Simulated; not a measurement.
**ZnSe: response to strain**

ZnSe is deformed so: equal xy, yz and zx engineering shear strains of +2 %. What stress and forces result, by LAPW, PAW and all-electron datasets made for the crystal?

Program: an electronic-structure code. Level of theory: DFT PBE, scalar-relativistic. These are calculated values, not measurements.

## 1. The structure to begin with

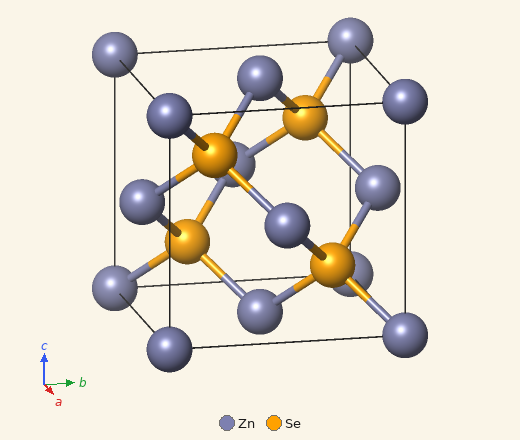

The starting structure, seen slightly off an axis (zinc blue, selenium orange). Atoms on the faces are drawn again on the opposite ones. The cell drawn here is the conventional one.

As a file:

```xyz
2
Lattice="0.0000 2.8338 2.8338 2.8338 0.0000 2.8338 2.8338 2.8338 0.0000" Properties=species:S:1:pos:R:3 pbc="T T T"
Zn    0.0000    0.0000    0.0000
Se    4.2507    4.2507    4.2507
```

Atoms are numbered in the order of the input: Zn1, Se2.

## 2. After the deformation

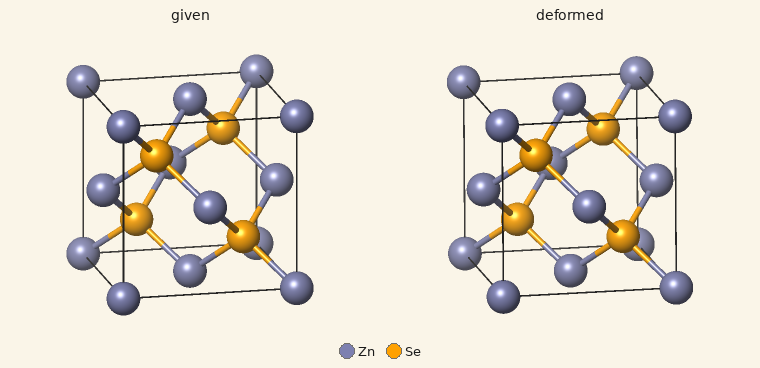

Given and deformed, at one scale.

Space group F-43m before, R3m after.

## 3. Full-potential LAPW

input.yaml

```yaml
crystal:
  lattice:
    - [0.056676, 2.862138, 2.862138]
    - [2.862138, 0.056676, 2.862138]
    - [2.862138, 2.862138, 0.056676]
  atoms:
    - { symbol: Zn, position: [0.0, 0.0, 0.0] }
    - { symbol: Se, position: [0.75, 0.75, 0.75] }
kpoints:
  mp_grid: { grid: [8, 8, 8] }
  band_path:
    path:
      - [0.0, 0.0, 0.0]
      - [-0.5, -0.5, -0.5]
      - [-0.5, -0.2451701269, -0.7548298731]
      - [-0.2451701269, 0.2451701269, -0.5]
      - [0.0, 0.0, -0.5]
      - [0.0, 0.0, 0.0]
      - [0.0, 0.3725850634, -0.3725850634]
      - [-0.3725850634, 0.0, -0.6274149366]
      - [-0.5, 0.0, -0.5]
    npoints: 5
scf:
  occupations: { method: fermi_dirac, width: 0.03 }
hamiltonian:
  xc: pbe
  pseudopotentials: { kind: all_electron, lapw: { basis_error: 0.001 } }
output:
  forces: true
  stress: true
  eigenvalues: true
```

Launch:

```
$ dft run input.yaml --threads 1 --pin off --max-ram 3072MiB --backend cpu --events-out ev --progress --plain --runs-dir out
```

Standard output, shortened:

```text
LAPW: plane waves up to 9.108 Å⁻¹, error target 1.0e-3 eV per atom; small_component_spin mean_spin; Zn in spheres of 1.238 Å, 20 of its electrons in bands, Dirac shells []; Se in spheres of 1.200 Å, 24 of its electrons in bands, Dirac shells []
[...]
Pseudopotentials: kind: all_electron
Pseudopotential: Zn, LAPW, valence charge 20, Koelling and Harmon's equation, gaussian nucleus
Pseudopotential: Se, LAPW, valence charge 24, Koelling and Harmon's equation, gaussian nucleus
Functional definition: PBE
[...]
Crystal: 2 atoms, lattice volume = 45.500 Å³
Basis set: ecut = 316.0741629779612 eV, 573 PW (Γ), exchange–correlation at level 2
Bands: 27, of which v1, the nominal top of the filled ones, is band 22 counted from 1 (21 counted from 0)
Symmetry: 6 space group operations
Space group: R3m (ITA 160), of the structure as read, at distance tolerance 3.6e-5 Å
k-points: 65 of 512 (time reversal used)
[...]
SCF iter   1: F=—  HF=-115000.384485 eV  |F-HF|=—  |Δ(HF+E_count)|=         —  Δρ=3.09e-2  dr2=7.25e-1  ethr=1.64e-3  ⟨swp⟩=2.0  Hψ=11014  notcnv=0
[...]
the basis was enlarged: its passes take 30.9 KiB over the memory plan, 1 of 1 planned eigensolver slots
[...]
SCF iter   7: F=-115000.093252 eV  HF=-115000.093252 eV  |F-HF|=5.07e-8  |Δ(HF+E_count)|=   6.22e-6  Δρ=1.19e-5  dr2=6.02e-8  ethr=6.19e-9  ⟨swp⟩=3.0  Hψ=5261  notcnv=0
[...]
NSCF: frozen V_eff on 41 k-points
SCF converged after 7 iterations
Free energy (F): -115000.093252 eV
[...]
E sigma→0 (E₀):  -115000.093252 eV
Fermi energy:    8.720904 eV
[...]
--- Forces (eV/Å), atoms counted from 1 ---
  atom   1  Zn    -0.10050432    -0.10050432    -0.10050432
  atom   2  Se     0.10051841     0.10051841     0.10051841
[...]
--- Stress (GPa, compression-positive) ---
        2.238867      -1.116056      -1.116056
       -1.116056       2.238867      -1.116056
       -1.116056      -1.116056       2.238867
  P = ⅓ Tr σ = 2.2389 GPa (22.389 kbar)
--- Band table (eV; the first three rows and the last of 65) ---
  k-point 0: bands = ["-199.1231", "-138.5922", "-138.5887", "-138.5887", "-117.1556", "-71.3255", "-71.3231", "-71.3231", "-38.8083", "-38.8074", "-38.8074", "-38.8030", "-38.8030", "-5.2172", "1.4993", "1.4993", "1.5173", "1.8763", "1.8763", "7.9646", "8.0858", "8.0858", "9.3339", [...]
[...]
```

Wall time 32 s (1 thread of Arm Neoverse V2, shared host); peak memory 0.37 GiB.

This run gives: pressure 2.24 GPa; gap 1.25 eV, direct at Γ; largest force 0.174 eV/Å.

## 4. Frozen-core PAW

input.yaml

```yaml
crystal:
  lattice:
    - [0.056676, 2.862138, 2.862138]
    - [2.862138, 0.056676, 2.862138]
    - [2.862138, 2.862138, 0.056676]
  atoms:
    - { symbol: Zn, position: [0.0, 0.0, 0.0] }
    - { symbol: Se, position: [0.75, 0.75, 0.75] }
kpoints:
  mp_grid: { grid: [8, 8, 8] }
scf:
  occupations: { method: fermi_dirac, width: 0.03 }
hamiltonian:
  xc: pbe
  pseudopotentials: { kind: paw }
output:
  forces: true
  stress: true
  eigenvalues: true
  efg: { contact_densities: true }
  write_density: true
  write_potential: true
  elf: true
  volumetric_format: npy
```

Launch:

```
$ dft run input.yaml --threads 1 --pin off --max-ram 3072MiB --backend cpu --events-out ev --progress --plain --runs-dir out
```

Standard output, shortened:

```text
[...]
Pseudopotentials: kind: paw
Pseudopotential: Zn, paw, valence charge 12, recommended cutoff 420 eV (normal)
Pseudopotential: Se, paw, valence charge 16, recommended cutoff 420 eV (normal)
Functional definition: PBE
[...]
Crystal: 2 atoms, lattice volume = 45.500 Å³
Basis set: ecut = 420 eV, 905 PW (Γ), exchange–correlation on 60×60×60 points (8 copies of the dense FFT grid, shifted against one another)
Bands: 18, of which v1, the nominal top of the filled ones, is band 14 counted from 1 (13 counted from 0)
Symmetry: 6 space group operations
Space group: R3m (ITA 160), of the structure as read, at distance tolerance 3.6e-5 Å
k-points: 65 of 512 (time reversal used)
[...]
SCF iter   1: F=—  HF=-8789.516572 eV  |F-HF|=—  |Δ(HF+E_count)|=         —  Δρ=7.92e-4  dr2=4.18e-4  ethr=1.77e-3  ⟨swp⟩=6.0  Hψ=5992  notcnv=0
[...]
  atom   1  Zn    -0.10048982    -0.10048982    -0.10048982
  atom   2  Se     0.10048715     0.10048715     0.10048715
[...]
--- Stress (GPa, compression-positive) ---
        2.219428      -1.117078      -1.117078
       -1.117078       2.219428      -1.117078
       -1.117078      -1.117078       2.219428
  P = ⅓ Tr σ = 2.2194 GPa (22.194 kbar)
--- PAW observables at the nuclei: V_zz in 10²¹ V/m², potentials from the cell's mean, atoms counted from 1 ---
  atom   1  Zn V_zz =    +1.120600   η = 0.0000   by run symmetry: allowed
            electrostatic potential = -3941.950595 V   contact ρ = 166606.838817 e/Å³
  atom   2  Se V_zz =    +1.261721   η = 0.0000   by run symmetry: allowed
            electrostatic potential = -4709.570844 V   contact ρ = 262873.422080 e/Å³
--- Band table (eV; the first three rows and the last of 65) ---
  k-point 0: bands = ["-40.0676", "-40.0666", "-40.0666", "-40.0621", "-40.0621", "-6.4841", "0.2345", "0.2345", "0.2525", "0.6125", "0.6125", "6.6998", "6.8210", "6.8210", "8.0669", "12.3492", "12.7293", "12.7293"]
[...]
```

It took 7.8 s on 1 thread of Arm Neoverse V2, shared host; peak memory 0.41 GiB.

Read from it: pressure 2.22 GPa; gap on the k mesh 1.25 eV; largest force 0.174 eV/Å; Vzz Zn1 1.12 (η = 0.00), Se2 1.26 (η = 0.00) (10²¹ V/m²).

The fields are shown in the conventional cell of this run's space group, carried over from its grid by interpolation.

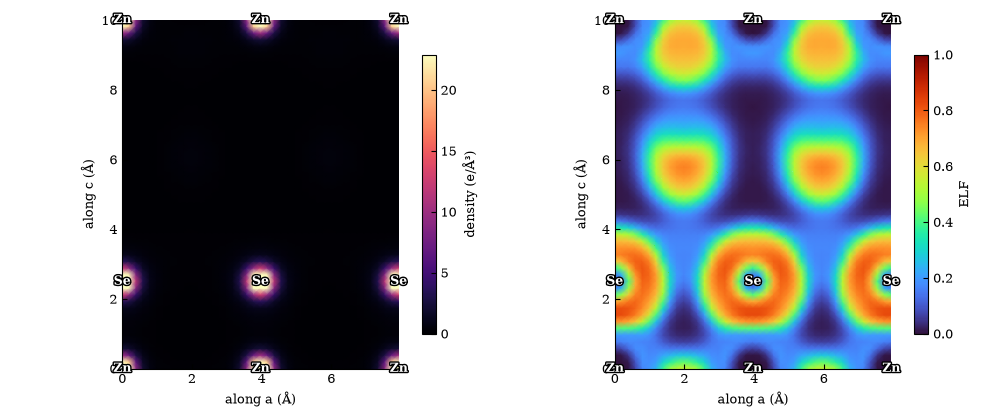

Density (left) and ELF (right) in a lattice plane of the grid's cell (edges 3.97 and 10.01 Å, at 0.000 of the third edge), which holds Zn and Se. Only atoms in the plane are labelled; the density scale stops at 22.90 e/Å³. Both are smooth fields of the valence electrons: close to the nuclei they are not physical.

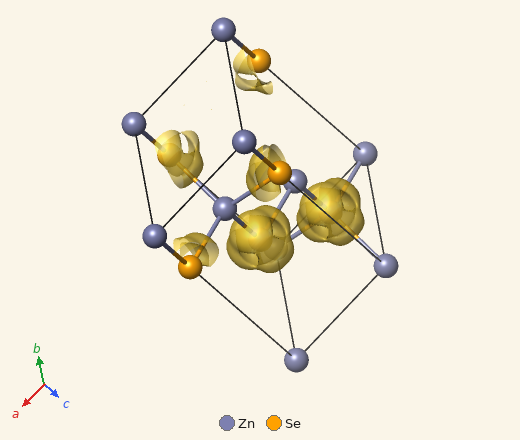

Surface of ELF = 0.77, drawn in one cell.

Maxima of ELF outside the ion cores: 0.83 on the Se–Zn line, 1.0 Å from Se.

## 5. All-electron PAW on datasets made for the crystal

input.yaml, as its differences from that of step 4:

```diff
@@ -14,3 +14,3 @@
   xc: pbe
-  pseudopotentials: { kind: paw }
+  pseudopotentials: { kind: all_electron, datasets: crystal }
 output:
@@ -20,5 +20 @@
   efg: { contact_densities: true }
-  write_density: true
-  write_potential: true
-  elf: true
-  volumetric_format: npy
```

Launch:

```
$ dft run input.yaml --threads 1 --pin off --max-ram 3072MiB --backend cpu --events-out ev --progress --plain --runs-dir out
```

Standard output, shortened:

```text
[...]
Pseudopotentials: kind: all_electron
Pseudopotential: Zn, paw, valence charge 12, recommended cutoff 220 eV (normal), Koelling and Harmon's equation, gaussian nucleus
Pseudopotential: Se, paw, valence charge 16, recommended cutoff 220 eV (normal), Koelling and Harmon's equation, gaussian nucleus
Functional definition: PBE
[...]
Crystal: 2 atoms, lattice volume = 45.500 Å³
Basis set: ecut = 220 eV, 333 PW (Γ), exchange–correlation on 48×48×48 points (8 copies of the dense FFT grid, shifted against one another)
Bands: 13, of which v1, the nominal top of the filled ones, is band 9 counted from 1 (8 counted from 0)
Symmetry: 6 space group operations
Space group: R3m (ITA 160), of the structure as read, at distance tolerance 3.6e-5 Å
k-points: 65 of 512 (time reversal used)
[...]
--- Forces (eV/Å), atoms counted from 1 ---
  atom   1  Zn    -0.10054305    -0.10054305    -0.10054305
  atom   2  Se     0.10054151     0.10054151     0.10054151
[...]
--- Stress (GPa, compression-positive) ---
        2.234751      -1.116067      -1.116067
       -1.116067       2.234751      -1.116067
       -1.116067      -1.116067       2.234751
  P = ⅓ Tr σ = 2.2348 GPa (22.348 kbar)
  It holds what live shells' own plane waves past their cutoff add
--- PAW observables at the nuclei: V_zz in 10²¹ V/m², potentials from the cell's mean, atoms counted from 1 ---
  atom   1  Zn V_zz =    +1.128312   η = 0.0000   by run symmetry: allowed
            electrostatic potential = -3941.884588 V   contact ρ = 166678.197640 e/Å³
  atom   2  Se V_zz =    +1.269781   η = 0.0000   by run symmetry: allowed
            electrostatic potential = -4709.528921 V   contact ρ = 262943.877929 e/Å³
--- Band table (eV; the first three rows and the last of 65) ---
  k-point 0: bands = ["-5.2171", "1.4999", "1.4999", "1.5179", "1.8769", "1.8769", "7.9647", "8.0858", "8.0858", "9.3343", "13.6154"]
[...]
```

Run time: 14 s. Hardware: 1 thread of Arm Neoverse V2, shared host; peak memory 0.58 GiB.

Result: pressure 2.23 GPa; gap on the k mesh 1.25 eV; largest force 0.174 eV/Å; Vzz Zn1 1.13 (η = 0.00), Se2 1.27 (η = 0.00) (10²¹ V/m²).

## 6. Side by side

Stress (GPa, compression positive):

```
          method    xx    yy    zz     yz     xz     xy
            LAPW  2.24  2.24  2.24  -1.12  -1.12  -1.12
             PAW  2.22  2.22  2.22  -1.12  -1.12  -1.12
crystal datasets  2.23  2.23  2.23  -1.12  -1.12  -1.12
```

Forces (eV/Å):

```
atom  LAPW x  LAPW y  LAPW z   PAW x   PAW y   PAW z  crystal datasets x  crystal datasets y  crystal datasets z
 Zn1  -0.101  -0.101  -0.101  -0.100  -0.100  -0.100              -0.101              -0.101              -0.101
 Se2   0.101   0.101   0.101   0.100   0.100   0.100               0.101               0.101               0.101
```

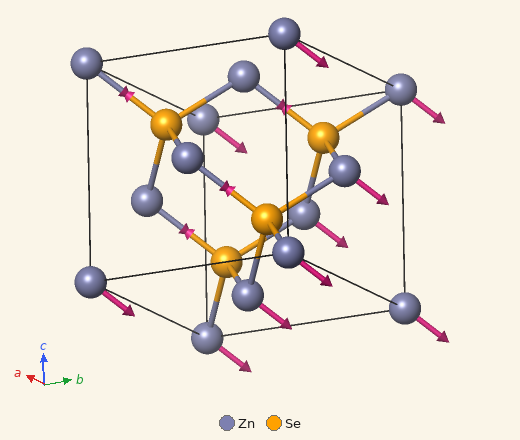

Forces of the LAPW run as arrows; the longest is 0.174 eV/Å.

| method | pressure (GPa) | gap on the k mesh (eV) | largest force (eV/Å) | Vzz Zn1 (10²¹ V/m²) | Vzz Se2 (10²¹ V/m²) | SCF cycles, all passes |
| --- | --- | --- | --- | --- | --- | --- |
| LAPW | 2.24 | 1.25 | 0.174 | – | – | 7 |
| PAW | 2.22 | 1.25 | 0.174 | 1.12 | 1.26 | 6 |
| crystal datasets | 2.23 | 1.25 | 0.174 | 1.13 | 1.27 | 9 |

## 7. Summary of results

| quantity | value |
| --- | --- |
| pressure | LAPW 2.24, PAW 2.22, crystal datasets 2.23 GPa |
| largest shear or deviatoric stress (LAPW) | 1.12 GPa |

The largest part of the stress beyond the pressure is 1.12 GPa in size; the atoms are carried along and not relaxed. No run of the undeformed cell stands beside it, so the pressure holds what the given cell had before the change. PAW: stress within 0.02 GPa of LAPW, forces within 1 meV/Å. Crystal datasets: stress within 0.01 GPa of LAPW, forces within 1 meV/Å.
